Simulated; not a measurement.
# CsPbBr3: a two-dimensional strain map

This session takes CsPbBr3 and sets out to map the energy over biaxial and axial strain.

Program: an electronic-structure code. Level of theory: DFT PBE, scalar-relativistic, plane waves, PAW. These are calculated values, not measurements.

## Step 1: The structure to begin with

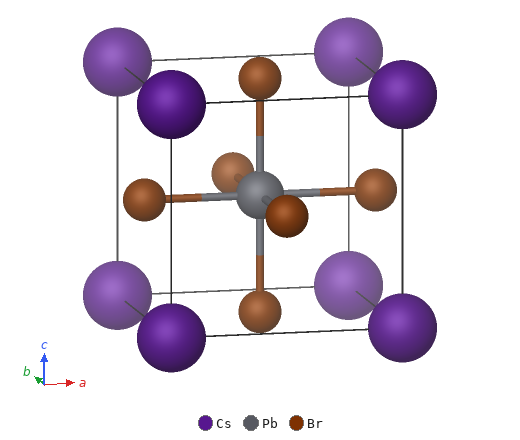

The starting structure, seen slightly off an axis (caesium purple, lead dark grey, bromine brown). Atoms on the faces are drawn again on the opposite ones.

As a file:

```cif
data_structure
_symmetry_space_group_name_H-M 'P 1'
_symmetry_Int_Tables_number 1
_cell_length_a 5.8700
_cell_length_b 5.8700
_cell_length_c 5.8700
_cell_angle_alpha 90.000
_cell_angle_beta 90.000
_cell_angle_gamma 90.000
_cell_volume 202.26
loop_
_atom_site_label
_atom_site_type_symbol
_atom_site_fract_x
_atom_site_fract_y
_atom_site_fract_z
_atom_site_occupancy
Cs1 Cs 0.00000 0.00000 0.00000 1
Pb1 Pb 0.50000 0.50000 0.50000 1
Br1 Br 0.00000 0.50000 0.50000 1
Br2 Br 0.50000 0.00000 0.50000 1
Br3 Br 0.50000 0.50000 0.00000 1
```

No relaxation comes first: the listed cell is the starting point.

## Step 2: Next: a two-dimensional strain map

The cell is strained by p along both x and y and by q along z, with fractional coordinates fixed.

## Step 3: At p = -0.030, q = -0.030

Contents of input.yaml:

```yaml
crystal:
  lattice:
    - [5.6939, 0.0, 0.0]
    - [0.0, 5.6939, 0.0]
    - [0.0, 0.0, 5.6939]
  atoms:
    - { symbol: Cs, position: [0.0, 0.0, 0.0] }
    - { symbol: Pb, position: [0.5, 0.5, 0.5] }
    - { symbol: Br, position: [0.0, 0.5, 0.5] }
    - { symbol: Br, position: [0.5, 0.0, 0.5] }
    - { symbol: Br, position: [0.5, 0.5, 0.0] }
basis:
  ecutwfc: 420
kpoints:
  mp_grid: { grid: [6, 6, 6] }
hamiltonian:
  xc: pbe
scf:
  occupations: { method: gaussian, width: 0.05 }
output:
  forces: true
  stress: true
  eigenvalues: true
```

On the command line:

```sh
dft run input.yaml --threads 1 --pin off --max-ram 1228MiB --backend cpu --events-out ev --progress --plain --runs-dir out
```

Log, cut to the lines that bear on the results:

```text
Warning: RAYON_NUM_THREADS=1 ignored (pool sized by the plan → 1); use --threads N
[...]
Pseudopotentials: kind: paw
Pseudopotential: Cs, paw, valence charge 9, recommended cutoff 420 eV (normal), Cs.paw
Pseudopotential: Pb, paw, valence charge 14, recommended cutoff 420 eV (normal), Pb.paw
Pseudopotential: Br, paw, valence charge 7, recommended cutoff 420 eV (normal), Br.paw
Functional definition: PBE
[...]
Crystal: 5 atoms, lattice volume = 184.599 Å³
Basis set: ecut = 420 eV, 3695 PW (Γ), exchange–correlation on 80×80×80 points (8 copies of the dense FFT grid, shifted against one another)
Bands: 27, of which v1, the nominal top of the filled ones, is band 22 counted from 1 (21 counted from 0)
Symmetry: 48 space group operations
Space group: Pm-3m (ITA 221), of the structure as read, at distance tolerance 5.7e-5 Å
k-points: 20 of 216
[...]
SCF iter   1: F=—  HF=-25932.911766 eV  |F-HF|=—  |Δ(HF+E_count)|=         —  Δρ=4.01e-4  dr2=2.91e-4  ethr=1.77e-3  ⟨swp⟩=8.0  Hψ=2972  notcnv=0
[...]
SCF iter   6: F=-25932.912834 eV  HF=-25932.912834 eV  |F-HF|=3.73e-9  |Δ(HF+E_count)|=   2.90e-7  Δρ=1.47e-6  dr2=4.64e-9  ethr=1.97e-10  ⟨swp⟩=8.2  Hψ=2731  notcnv=0
[...]
SCF converged after 6 iterations
Free energy (F): -25932.912834 eV
[...]
E sigma→0 (E₀):  -25932.912834 eV
Fermi energy:    5.800496 eV
[...]
--- Forces (eV/Å), atoms counted from 1 ---
  atom   1  Cs    -0.00000000     0.00000000     0.00000000
  atom   2  Pb     0.00000000    -0.00000000    -0.00000000
  atom   3  Br     0.00000000     0.00000000     0.00000000
  atom   4  Br     0.00000000     0.00000000     0.00000000
  atom   5  Br     0.00000000     0.00000000    -0.00000000
[...]
--- Stress (GPa, compression-positive) ---
        4.263590       0.000000       0.000000
       -0.000000       4.263590       0.000000
        0.000000       0.000000       4.263590
  P = ⅓ Tr σ = 4.2636 GPa (42.636 kbar)
--- Band table (eV; the first three rows and the last of 20) ---
  k-point 0: bands = ["-16.7370", "-12.1425", "-12.1425", "-11.8660", "-11.8660", "-11.8660", "-10.4884", "-9.4868", "-9.4868", "-3.5617", "-3.5617", "-3.5617", "-2.0225", "-0.0415", "-0.0415", "-0.0415", "2.3351", "2.3351", "2.3351", "2.5078", "2.5078", "2.5078", "7.7397", "8.6357", [...]
[...]
```

Wall time 7.8 s (1 thread of an Arm CPU, shared host); peak memory 0.43 GiB.

## Step 4: p = -0.030, q = 0.000

Changes to input.yaml since step 3:

```diff
@@ -4,3 +4,3 @@
     - [0.0, 5.6939, 0.0]
-    - [0.0, 0.0, 5.6939]
+    - [0.0, 0.0, 5.87]
   atoms:
```

On the command line:

```sh
dft run input.yaml --threads 1 --pin off --max-ram 1228MiB --backend cpu --events-out ev --progress --plain --runs-dir out
```

Log, cut to the lines that bear on the results:

```text
[...]
SCF converged after 6 iterations
Free energy (F): -25933.023117 eV
[...]
E sigma→0 (E₀):  -25933.023117 eV
Fermi energy:    5.323446 eV
[...]
--- Forces (eV/Å), atoms counted from 1 ---
  atom   1  Cs     0.00000000     0.00000000     0.00000000
  atom   2  Pb     0.00000000    -0.00000000     0.00000000
  atom   3  Br     0.00000000    -0.00000000     0.00000000
  atom   4  Br     0.00000000     0.00000000     0.00000000
  atom   5  Br     0.00000000     0.00000000     0.00000000
[...]
--- Stress (GPa, compression-positive) ---
        3.874854       0.000000       0.000000
        0.000000       3.874854       0.000000
        0.000000       0.000000       2.047656
  P = ⅓ Tr σ = 3.2658 GPa (32.658 kbar)
--- Band table (eV; the first three rows and the last of 40) ---
  k-point 0: bands = ["-17.0495", "-12.4767", "-12.4235", "-12.2133", "-12.2133", "-12.2085", "-10.6650", "-9.7659", "-9.7558", "-3.8698", "-3.8611", "-3.8611", "-2.3949", "-0.2774", "-0.2774", "-0.0834", "2.0722", "2.1133", "2.1133", "2.2534", "2.2534", "2.2576", "7.4244", "8.3522", [...]
[...]
```

Run time: 14 s. Hardware: 1 thread of an Arm CPU, shared host; peak memory 0.49 GiB.

## Step 5: p = -0.030, q = 0.030

Changes to input.yaml since step 4:

```diff
@@ -4,3 +4,3 @@
     - [0.0, 5.6939, 0.0]
-    - [0.0, 0.0, 5.87]
+    - [0.0, 0.0, 6.0461]
   atoms:
```

On the command line:

```sh
dft run input.yaml --threads 1 --pin off --max-ram 1228MiB --backend cpu --events-out ev --progress --plain --runs-dir out
```

Log, cut to the lines that bear on the results:

```text
Warning: RAYON_NUM_THREADS=1 ignored (pool sized by the plan → 1); use --threads N
[...]
[... 5 set-up lines as earlier in the session ...]
[...]
Crystal: 5 atoms, lattice volume = 196.018 Å³
Basis set: ecut = 420 eV, 3857 PW (Γ), exchange–correlation on 80×80×90 points (8 copies of the dense FFT grid, shifted against one another)
Bands: 27, of which v1, the nominal top of the filled ones, is band 22 counted from 1 (21 counted from 0)
Symmetry: 16 space group operations
Space group: P4/mmm (ITA 123), of the structure as read, at distance tolerance 5.8e-5 Å
k-points: 40 of 216
[...]
SCF iter   1: F=—  HF=-25933.066062 eV  |F-HF|=—  |Δ(HF+E_count)|=         —  Δρ=5.46e-4  dr2=1.20e-3  ethr=1.77e-3  ⟨swp⟩=7.9  Hψ=5916  notcnv=0
[...]
SCF iter   6: F=-25933.066278 eV  HF=-25933.066278 eV  |F-HF|=1.61e-8  |Δ(HF+E_count)|=   3.36e-7  Δρ=1.97e-6  dr2=1.39e-8  ethr=2.27e-10  ⟨swp⟩=7.4  Hψ=5221  notcnv=0
[...]
SCF converged after 6 iterations
Free energy (F): -25933.066278 eV
[...]
E sigma→0 (E₀):  -25933.066278 eV
Fermi energy:    4.901390 eV
[...]
--- Forces (eV/Å), atoms counted from 1 ---
  atom   1  Cs    -0.00000000     0.00000000     0.00000000
  atom   2  Pb     0.00000000     0.00000000     0.00000000
  atom   3  Br     0.00000000     0.00000000     0.00000000
  atom   4  Br    -0.00000000    -0.00000000     0.00000000
  atom   5  Br     0.00000000     0.00000000     0.00000000
[...]
--- Stress (GPa, compression-positive) ---
        3.528334       0.000000       0.000000
        0.000000       3.528334       0.000000
        0.000000       0.000000       0.465704
  P = ⅓ Tr σ = 2.5075 GPa (25.075 kbar)
--- Band table (eV; the first three rows and the last of 40) ---
[... band rows left out ...]
[...]
```

Wall time 14 s (1 thread of an Arm CPU, shared host); peak memory 0.5 GiB.

## Step 6: Point p = 0.000, q = -0.030

Changes to input.yaml since step 5:

```diff
@@ -2,5 +2,5 @@
   lattice:
-    - [5.6939, 0.0, 0.0]
-    - [0.0, 5.6939, 0.0]
-    - [0.0, 0.0, 6.0461]
+    - [5.87, 0.0, 0.0]
+    - [0.0, 5.87, 0.0]
+    - [0.0, 0.0, 5.6939]
   atoms:
```

On the command line:

```sh
dft run input.yaml --threads 1 --pin off --max-ram 1228MiB --backend cpu --events-out ev --progress --plain --runs-dir out
```

Log, cut to the lines that bear on the results:

```text
Warning: RAYON_NUM_THREADS=1 ignored (pool sized by the plan → 1); use --threads N
[...]
[... 5 set-up lines as earlier in the session ...]
[...]
Crystal: 5 atoms, lattice volume = 196.194 Å³
Basis set: ecut = 420 eV, 3823 PW (Γ), exchange–correlation on 80×80×80 points (8 copies of the dense FFT grid, shifted against one another)
Bands: 27, of which v1, the nominal top of the filled ones, is band 22 counted from 1 (21 counted from 0)
[... 2 set-up lines as earlier in the session ...]
k-points: 40 of 216
[...]
SCF iter   1: F=—  HF=-25933.123756 eV  |F-HF|=—  |Δ(HF+E_count)|=         —  Δρ=4.27e-4  dr2=4.35e-4  ethr=1.77e-3  ⟨swp⟩=7.8  Hψ=5814  notcnv=0
[...]
SCF iter   6: F=-25933.124182 eV  HF=-25933.124182 eV  |F-HF|=6.01e-9  |Δ(HF+E_count)|=   1.50e-7  Δρ=1.04e-6  dr2=3.45e-9  ethr=2.27e-10  ⟨swp⟩=10.2  Hψ=5532  notcnv=0
[...]
SCF converged after 6 iterations
Free energy (F): -25933.124182 eV
[...]
E sigma→0 (E₀):  -25933.124182 eV
Fermi energy:    4.964430 eV
[...]
--- Forces (eV/Å), atoms counted from 1 ---
  atom   1  Cs    -0.00000000    -0.00000000     0.00000000
  atom   2  Pb     0.00000000     0.00000000     0.00000000
  atom   3  Br     0.00000000     0.00000000     0.00000000
  atom   4  Br    -0.00000000     0.00000000     0.00000000
  atom   5  Br     0.00000000     0.00000000     0.00000000
[...]
--- Stress (GPa, compression-positive) ---
        1.744494       0.000000       0.000000
        0.000000       1.744494       0.000000
        0.000000       0.000000       3.503555
  P = ⅓ Tr σ = 2.3308 GPa (23.308 kbar)
--- Band table (eV; the first three rows and the last of 40) ---
[... band rows left out ...]
[...]
```

Run time: 15 s. Hardware: 1 thread of an Arm CPU, shared host; peak memory 0.49 GiB.

## Step 7: At p = 0.000, q = 0.030

Changes to input.yaml since step 6:

```diff
@@ -4,3 +4,3 @@
     - [0.0, 5.87, 0.0]
-    - [0.0, 0.0, 5.6939]
+    - [0.0, 0.0, 6.0461]
   atoms:
```

On the command line:

```sh
dft run input.yaml --threads 1 --pin off --max-ram 1228MiB --backend cpu --events-out ev --progress --plain --runs-dir out
```

Log, cut to the lines that bear on the results:

```text
[...]
SCF converged after 6 iterations
Free energy (F): -25933.242015 eV
[...]
E sigma→0 (E₀):  -25933.242015 eV
Fermi energy:    4.197501 eV
[...]
--- Forces (eV/Å), atoms counted from 1 ---
  atom   1  Cs    -0.00000000     0.00000000     0.00000000
  atom   2  Pb     0.00000000     0.00000000     0.00000000
  atom   3  Br     0.00000000     0.00000000     0.00000000
  atom   4  Br    -0.00000000     0.00000000     0.00000000
  atom   5  Br     0.00000000     0.00000000     0.00000000
[...]
--- Stress (GPa, compression-positive) ---
        1.202812       0.000000       0.000000
        0.000000       1.202812       0.000000
        0.000000       0.000000       0.002752
  P = ⅓ Tr σ = 0.8028 GPa (8.028 kbar)
--- Band table (eV; the first three rows and the last of 40) ---
  k-point 0: bands = ["-17.9358", "-13.3630", "-13.3338", "-13.2111", "-13.2111", "-13.2038", "-11.1635", "-10.5154", "-10.4948", "-4.7310", "-4.7246", "-4.7246", "-3.4621", "-0.7319", "-0.7319", "-0.5409", "1.4160", "1.4560", "1.4560", "1.5505", "1.5531", "1.5531", "6.5534", "7.6630", [...]
[...]
```

Wall time 14 s (1 thread of an Arm CPU, shared host); peak memory 0.51 GiB.

## Step 8: p = 0.030, q = -0.030

Changes to input.yaml since step 7:

```diff
@@ -2,5 +2,5 @@
   lattice:
-    - [5.87, 0.0, 0.0]
-    - [0.0, 5.87, 0.0]
-    - [0.0, 0.0, 6.0461]
+    - [6.0461, 0.0, 0.0]
+    - [0.0, 6.0461, 0.0]
+    - [0.0, 0.0, 5.6939]
   atoms:
```

On the command line:

```sh
dft run input.yaml --threads 1 --pin off --max-ram 1228MiB --backend cpu --events-out ev --progress --plain --runs-dir out
```

Log, cut to the lines that bear on the results:

```text
[...]
SCF converged after 6 iterations
Free energy (F): -25933.185325 eV
[...]
E sigma→0 (E₀):  -25933.185325 eV
Fermi energy:    4.227953 eV
[...]
--- Forces (eV/Å), atoms counted from 1 ---
  atom   1  Cs    -0.00000000     0.00000000     0.00000000
  atom   2  Pb     0.00000000     0.00000000     0.00000000
  atom   3  Br     0.00000000     0.00000000     0.00000000
  atom   4  Br    -0.00000000     0.00000000     0.00000000
  atom   5  Br     0.00000000     0.00000000     0.00000000
[...]
--- Stress (GPa, compression-positive) ---
        0.013791       0.000000       0.000000
        0.000000       0.013791       0.000000
        0.000000       0.000000       2.862335
  P = ⅓ Tr σ = 0.9633 GPa (9.633 kbar)
--- Band table (eV; the first three rows and the last of 40) ---
  k-point 0: bands = ["-17.9271", "-13.3929", "-13.3047", "-13.2050", "-13.1933", "-13.1933", "-11.1749", "-10.4996", "-10.4773", "-4.7223", "-4.7223", "-4.7100", "-3.4342", "-0.9527", "-0.5460", "-0.5460", "1.4170", "1.4170", "1.5132", "1.5646", "1.5646", "1.5697", "6.5577", "7.6409", [...]
[...]
```

Wall time 15 s (1 thread of an Arm CPU, shared host); peak memory 0.52 GiB.

## Step 9: Point p = 0.030, q = 0.000

Changes to input.yaml since step 8:

```diff
@@ -4,3 +4,3 @@
     - [0.0, 6.0461, 0.0]
-    - [0.0, 0.0, 5.6939]
+    - [0.0, 0.0, 5.87]
   atoms:
```

On the command line:

```sh
dft run input.yaml --threads 1 --pin off --max-ram 1228MiB --backend cpu --events-out ev --progress --plain --runs-dir out
```

Log:

```text
Warning: RAYON_NUM_THREADS=1 ignored (pool sized by the plan → 1); use --threads N
Engine: dft, aarch64-unknown-linux-gnu
[... 5 set-up lines as earlier in the session ...]
  parameter kappa = 0.804
  parameter beta = 0.06672455060314922
  exchange = pbe_x(kappa = kappa, mu = beta*pi^2/3)
  correlation = pbe_c(beta = beta)
Crystal: 5 atoms, lattice volume = 214.580 Å³
Basis set: ecut = 420 eV, 4223 PW (Γ), exchange–correlation on 90×90×80 points (8 copies of the dense FFT grid, shifted against one another)
Bands: 27, of which v1, the nominal top of the filled ones, is band 22 counted from 1 (21 counted from 0)
[... 1 set-up line as earlier in the session ...]
Space group: P4/mmm (ITA 123), of the structure as read, at distance tolerance 6.0e-5 Å
k-points: 40 of 216
Non-local potential: Cs, projectors of the file, l = 0: 3, l = 1: 2, l = 2: 2, l = 3: 2
Non-local potential: Pb, projectors of the file, l = 0: 2, l = 1: 2, l = 2: 2, l = 3: 2
Non-local potential: Br, projectors of the file, l = 0: 2, l = 1: 2, l = 2: 2
PAW form: soft (Blöchl's): semilocal exchange-correlation on the pseudo side does not see the compensation charge
PAW one-centre angular grid: Cs, 194 points (default); XC on 64 Gauss nodes
PAW one-centre angular grid: Pb, 590 points (default); XC on 64 Gauss nodes
PAW one-centre angular grid: Br, 110 points (default); XC on 64 Gauss nodes
Initial density: superposition of atomic densities (neutral atoms: chi_scale 0, normalization atom), corrected by the library's trained network
Initial wavefunctions: pseudopotential atomic-orbital guess
Functional: x = pbe(κ = 0.804, μ = 0.2195149727645171), c = pbe(β = 0.06672455060314922)
SCF iter   1: F=—  HF=-25933.260272 eV  |F-HF|=—  |Δ(HF+E_count)|=         —  Δρ=5.15e-4  dr2=6.81e-4  ethr=1.77e-3  ⟨swp⟩=7.9  Hψ=5759  notcnv=0
preconditioner: auto → Resta (q_TF=auto, 2.095 Å⁻¹)  ε∞=2.7  [insulator: Δε(μ)=1.691 eV  Ē_g=12.645 eV  σ=0.050 eV  W_gap=1.00  n_scr=30 (ndim 8)  ℏωp=16.4 eV  f_vac=0.063  D(μ)=0.00/eV (n_scr^D=0)  ε∞_Penn≈2.7]
SCF iter   2: F=—  HF=-25933.259953 eV  |F-HF|=—  |Δ(HF+E_count)|=   3.19e-4  Δρ=2.02e-4  dr2=1.30e-4  ethr=1.55e-6  ⟨swp⟩=3.1  Hψ=2920  notcnv=0  defer=4
SCF iter   3: F=—  HF=-25933.260053 eV  |F-HF|=—  |Δ(HF+E_count)|=   1.00e-4  Δρ=9.19e-5  dr2=2.85e-5  ethr=2.95e-7  ⟨swp⟩=2.0  Hψ=1878  notcnv=0  defer=5
SCF iter   4: F=—  HF=-25933.260054 eV  |F-HF|=—  |Δ(HF+E_count)|=   9.23e-7  Δρ=2.91e-5  dr2=4.05e-6  ethr=6.47e-8  ⟨swp⟩=2.0  Hψ=1560  notcnv=0  defer=5
SCF iter   5: F=—  HF=-25933.260059 eV  |F-HF|=—  |Δ(HF+E_count)|=   4.59e-6  Δρ=6.77e-6  dr2=1.37e-7  ethr=9.19e-9  ⟨swp⟩=2.0  Hψ=1582  notcnv=0  defer=5
SCF iter   6: F=-25933.260059 eV  HF=-25933.260059 eV  |F-HF|=6.39e-9  |Δ(HF+E_count)|=   2.44e-7  Δρ=1.06e-6  dr2=3.77e-9  ethr=2.27e-10  ⟨swp⟩=10.4  Hψ=5498  notcnv=0
SCF 1 converged in 6 iterations: F = -25933.260059 eV  dr2 = 3.77e-9
SCF converged after 6 iterations
Free energy (F): -25933.260059 eV
Harris-Foulkes:  -25933.260059 eV  (|F-HF|=6.39e-9)
Internal energy: -25933.260059 eV  (E = F + TS)
E sigma→0 (E₀):  -25933.260059 eV
Fermi energy:    3.882654 eV
--- Per-component energies (eV) ---
  E_band       = -261.454848
  E_kinetic    = 827.778173
  E_local      = -2726.324074  (includes V_loc(G=0)·N_el)
  E_nonlocal   = 590.825852
  E_hartree    = 1000.547824
  E_xc         = -1188.861853
  E_vxc        = -569.520993  (∫ρ·V_xc dr)
  E_paw        = -22209.374530  (= ΣΔE_a)
  E_vpaw       = -385.310282  (= ΣTr[D̂ρ^β])
  E_aug_tail   = 0.000046  (compensation charges beyond the density's cutoff)
  E_ewald      = -2227.851499
  E_smearing   = -0.000000  (= −TS)
  E_closure    = 0.000000  (closes the sum)
  Σ components = -25933.260059   (vs F -25933.260059, Δ=0.00e0)
--- Forces (eV/Å), atoms counted from 1 ---
  atom   1  Cs     0.00000000     0.00000000     0.00000000
  atom   2  Pb     0.00000000     0.00000000     0.00000000
  atom   3  Br     0.00000000     0.00000000     0.00000000
  atom   4  Br    -0.00000000    -0.00000000     0.00000000
  atom   5  Br     0.00000000     0.00000000     0.00000000
  max |Σ_I F_I| component: 6.11e-30 eV/Å
--- Stress (GPa, compression-positive) ---
       -0.195666       0.000000       0.000000
        0.000000      -0.195666       0.000000
        0.000000       0.000000       0.963831
  P = ⅓ Tr σ = 0.1908 GPa (1.908 kbar)
--- Band table (eV; the first three rows and the last of 40) ---
  k-point 0: bands = ["-18.2122", "-13.6556", "-13.6255", "-13.5290", "-13.5218", "-13.5218", "-11.3191", "-10.7358", "-10.7145", "-4.9991", "-4.9991", "-4.9936", "-3.7921", "-0.9392", "-0.7401", "-0.7401", "1.2268", "1.2268", "1.2740", "1.3380", "1.3380", "1.3412", "6.2876", "7.4484", "7.5098", "8.1487", "8.2495"]
  k-point 1: bands = ["-18.2120", "-13.6402", "-13.6255", "-13.5290", "-13.5221", "-13.5221", "-11.2928", "-10.7875", "-10.7141", "-4.9965", "-4.9965", "-4.9934", "-4.0410", "-0.7119", "-0.7119", "-0.4235", "1.1867", "1.1867", "1.2407", "1.3134", "1.3134", "1.3185", "6.5514", "7.6079", "7.7175", "8.2397", "8.2687"]
  k-point 2: bands = ["-18.2115", "-13.6255", "-13.6086", "-13.5290", "-13.5226", "-13.5226", "-11.2122", "-10.9202", "-10.7131", "-4.9930", "-4.9915", "-4.9915", "-4.4063", "-0.6517", "-0.6517", "0.4595", "1.0952", "1.0952", "1.1767", "1.2729", "1.2729", "1.4729", "6.6612", "7.2807", "8.0364", "8.2006", "8.2006"]
  k-point 39: bands = ["-18.2103", "-13.5712", "-13.5648", "-13.5302", "-13.5234", "-13.5234", "-11.0726", "-10.9387", "-10.9387", "-5.5034", "-5.0280", "-5.0216", "-5.0216", "0.5534", "0.5534", "0.6377", "1.0747", "1.0929", "1.6656", "1.6856", "1.6856", "3.0426", "4.7237", "4.7237", "4.9115", "7.7818", "8.4243"]
```

Wall time 16 s (1 thread of an Arm CPU, shared host).

The SCF converged, but the job hit its time limit in the analysis after it, so its record is incomplete and it isn't used below.

## Step 10: Results of the scan

| point | energy above the reference (meV/cell) | pressure (GPa) | largest force (eV/Å) |
| --- | --- | --- | --- |
| p = -0.030, q = -0.030 | 303.1 | 4.3 | 0.00 |
| p = -0.030, q = 0.000 | 192.9 | 3.3 | 0.00 |
| p = -0.030, q = 0.030 | 149.7 | 2.5 | 0.00 |
| p = 0.000, q = -0.030 | 91.8 | 2.3 | 0.00 |
| p = 0.000, q = 0.030 | -26.0 | 0.8 | 0.00 |
| p = 0.030, q = -0.030 | 30.6 | 1.0 | 0.00 |

## Step 11: What came out

| quantity | value |
| --- | --- |
| points finished | 6 |
| costliest of them | 303.1 meV/cell at p = -0.030, q = -0.030 |

What this shows: No fit is made from so few points. These runs have no spin-orbit coupling; with Pb it would split and shift bands.
